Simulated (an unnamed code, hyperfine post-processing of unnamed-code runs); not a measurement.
# Ni2P2O7: paramagnetic NMR shifts, part 2 of 2

Wanted: contact shifts and dipolar anisotropies of 31P and 17O in paramagnetic Ni2P2O7 at 320 K.

DFT, r2SCAN, plane-wave PAW, default files, collinear spin, scalar-relativistic.

So far: The starting structure; The ferromagnetic state.

## Step 2: The ferromagnetic state (continued)

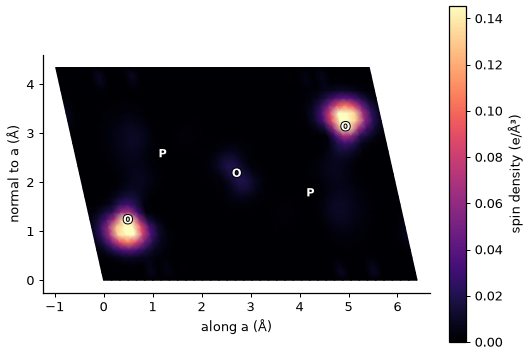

Spin density in the ac plane of the conventional cell at fractional y = 0.000, with atoms of P and O within 0.2 Å of it. The map starts off the cell's origin, so that atoms lie inside it.

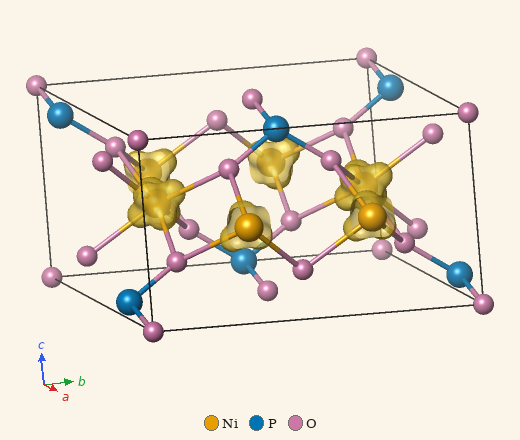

Surface of spin density = 0.38 e/Å³, which holds about 70 % of the integral of its size. Bonds to atoms that aren't drawn are left out.

## Step 3: Reversing single moments

Above the ordering point the moments are not free: their couplings set the Weiss constant, which scales every shift. Reversing one ion measures these couplings, and shows at once how much of each shift that ion sends.

File input.yaml:

```yaml
crystal:
  lattice:
    - [3.2002953073, -4.1085750438, 0.0]
    - [3.2002953073, 4.1085750438, 0.0]
    - [-0.9767453867, 0.0, 4.3423615933]
  atoms:
    - { symbol: Ni, position: [0.686698902, 0.313301098, 0.5], spin: -1.7 }
    - { symbol: Ni, position: [0.313301098, 0.686698902, 0.5], spin: 1.7 }
    - { symbol: P, position: [0.2215943849, 0.2215943849, 0.9080225801] }
    - { symbol: P, position: [0.7784056151, 0.7784056151, 0.0919774199] }
    - { symbol: O, position: [0.075992257, 0.3857051255, 0.7230515344] }
    - { symbol: O, position: [0.6142948745, 0.924007743, 0.2769484656] }
    - { symbol: O, position: [0.924007743, 0.6142948745, 0.2769484656] }
    - { symbol: O, position: [0.3857051255, 0.075992257, 0.7230515344] }
    - { symbol: O, position: [0.380437051, 0.380437051, 0.2186251517] }
    - { symbol: O, position: [0.619562949, 0.619562949, 0.7813748483] }
    - { symbol: O, position: [0.0, 0.0, 0.0] }
magnetization:
  spin_polarized: true
kpoints:
  mp_grid: { grid: [5, 5, 5] }
scf:
  lower_state_search: "off"
  occupations: { method: fermi_dirac, width: 0.02 }
hamiltonian:
  xc: r2scan
output:
  efg:
    contact_densities: true
    quadrupole_moments_barn: { Ni: 0.162, O: -0.02558 }
  forces: false
```

Run with:

```
dft run input.yaml --threads 4 --pin off --max-ram 8192MiB --backend cpu --events-out ev --progress --plain --runs-dir out
```

Numbers of over 12 decimals in the logs are rounded to 6 here.

What it wrote:

```text
[a pick of lines, long numbers rounded; other set-up, energy and force rows are left out]
[...]
atom   1  Ni V_zz =    +3.972955   η = 0.2178   by run symmetry: allowed   C_q = +15.5626 MHz
[...]
atom   2  Ni V_zz =    +3.972956   η = 0.2178   by run symmetry: allowed   C_q = +15.5626 MHz
[...]
atom   3  P  V_zz =    +6.510113   η = 0.0090   by run symmetry: allowed
[...]
atom   4  P  V_zz =    +6.510113   η = 0.0090   by run symmetry: allowed
[...]
atom   5  O  V_zz =    +9.101191   η = 0.8631   by run symmetry: allowed   C_q = -5.6293 MHz
[...]
atom   6  O  V_zz =    +9.101191   η = 0.8631   by run symmetry: allowed   C_q = -5.6293 MHz
[...]
atom   7  O  V_zz =    +9.101190   η = 0.8631   by run symmetry: allowed   C_q = -5.6293 MHz
[...]
atom   8  O  V_zz =    +9.101190   η = 0.8631   by run symmetry: allowed   C_q = -5.6293 MHz
[...]
atom   9  O  V_zz =    +9.705742   η = 0.7730   by run symmetry: allowed   C_q = -6.0032 MHz
[...]
atom  10  O  V_zz =    +9.705742   η = 0.7730   by run symmetry: allowed   C_q = -6.0032 MHz
[...]
atom  11  O  V_zz =   +15.381715   η = 0.0784   by run symmetry: allowed   C_q = -9.5139 MHz
[...]
```

The job ended after 63 s (4 threads of Arm Neoverse V1, shared host; peak memory 0.95 GiB; 4.1 min of CPU time).

The parallel state has -17192.5565 eV at zero smearing. Each flip reverses one ion with all its periodic images. It gives an energy and, by half the change of the contact field, the share of that set of ions in each shift at 320 K (ppm; atoms of one site can get unlike shares):

| atom reversed | energy (eV) | change (meV) | P | O(1) | O(2) | O(3) |
| --- | --- | --- | --- | --- | --- | --- |
| Ni1 | -17192.5662 | -9.7 | 2300 | 10300 / 10500 | 13100 | 1270 |

In mean-field theory Θ = ΔE (S + 1) / (6 S k_B): Θ = -37 K. Couplings between an ion and its own images are missing, but in this cell they lie beyond the nearest magnetic neighbours. Θ = 0 is used for the shifts.

## Step 4: Cost against result

Spin transfer to the ligands hangs on how far the functional delocalises the open shell, so other levels show how much the fields depend on it.

Contact fields (T) with all moments parallel; times on 4 threads of Arm Neoverse V1, shared host. Each level takes the cutoff that its files ask for.

| level | moment (μB) | time | P | O(1) | O(2) | O(3) |
| --- | --- | --- | --- | --- | --- | --- |
| r2SCAN | 4.00 | 38 s | 1.64 | 7.41 | 9.33 | 0.907 |
| LDA +U Ni 4 eV | 4.00 | 15 s | 1.68 | 6.68 | 8.47 | 0.870 |
| r2SCAN +U Ni 2.5 eV | 4.00 | 38 s | 1.54 | 6.50 | 8.28 | 0.792 |

## Step 5: From fields to shifts

The shift is δ = B · g μB (S + 1) / (3 k_B (T − Θ)) with g = 2; at 320 K and Θ = 0 K one tesla gives 2799 ppm. The anisotropy is a sum over point dipoles on the Ni ions, scaled alike; on atoms bound to Ni, spin in their own p shell adds an anisotropy that this leaves out.

| site | nucleus | δ_iso (ppm) | with the calculated Θ | reduced anisotropy (ppm) | asymmetry |
| --- | --- | --- | --- | --- | --- |
| P | 31P | 4600 | 4120 | -185 | 0.74 |
| O(1) | 17O | 20700 | 18600 | -995 | 0.99 |
| O(2) | 17O | 26100 | 23400 | -1160 | 0.46 |
| O(3) | 17O | 2540 | 2270 | -187 | 0.16 |

The reduced anisotropy is δ_zz − δ_iso, with zz the principal value farthest from δ_iso. The Weiss constant adds its own doubt: exchange couplings from semilocal functionals can miss even their sign, and a Θ lower by 100 K would lower every shift by 24 %.

## Step 6: What came out

```
spin of Ni                                   : 1.00
Weiss constant, mean field (rough, not used) : -37 K
31P contact shift at 320 K, Θ = 0 K          : 4600 ppm
17O contact shift at 320 K, Θ = 0 K          : 20700, 26100, 2540 ppm
```

In words: At 320 K the Ni moments shift 31P on P by 4600 ppm, 17O on O(1) by 20700 ppm, 17O on O(2) by 26100 ppm and 17O on O(3) by 2540 ppm, scaled with a pure Curie law. No measured Weiss constant is at hand, and the one from single flips is too rough to scale with, so the shifts are given for a pure Curie law; each 30 K of Θ would move them by about 9 %. The calculated Θ of -37 K would multiply them by 0.90. Over the levels shown that keep the moment, the field at P runs from 1.54 T (r2SCAN +U Ni 2.5 eV) to 1.68 T (LDA +U Ni 4 eV). 2 further runs of this session (trial settings, or flips that did not finish) are not shown. All this holds only well above the ordering temperature and the strongest exchange, neither of which is computed. The orbital (chemical) shift and the pseudocontact shift from g anisotropy are not included. g = 2 is used; Ni²⁺ has g near 2.2, which would raise the shifts by about a tenth. For anions bound to the magnetic ion the point-dipole anisotropy lacks the spin in their own p orbitals, and their lines are broad and relax fast. The dipole sum is for a spherical crystallite; bulk susceptibility, which broadens real lines, and quadrupolar couplings are left out.

[Logs are printed without paths, hosts, clocks, repeated set-up lines and the standing remarks that a program may print on its own settings, such as how far it seeks lower states.]

[Hosts, paths, dates, database ids (printed as entryN), source tags and the programs' standing remarks are cut or masked in the printed files.]
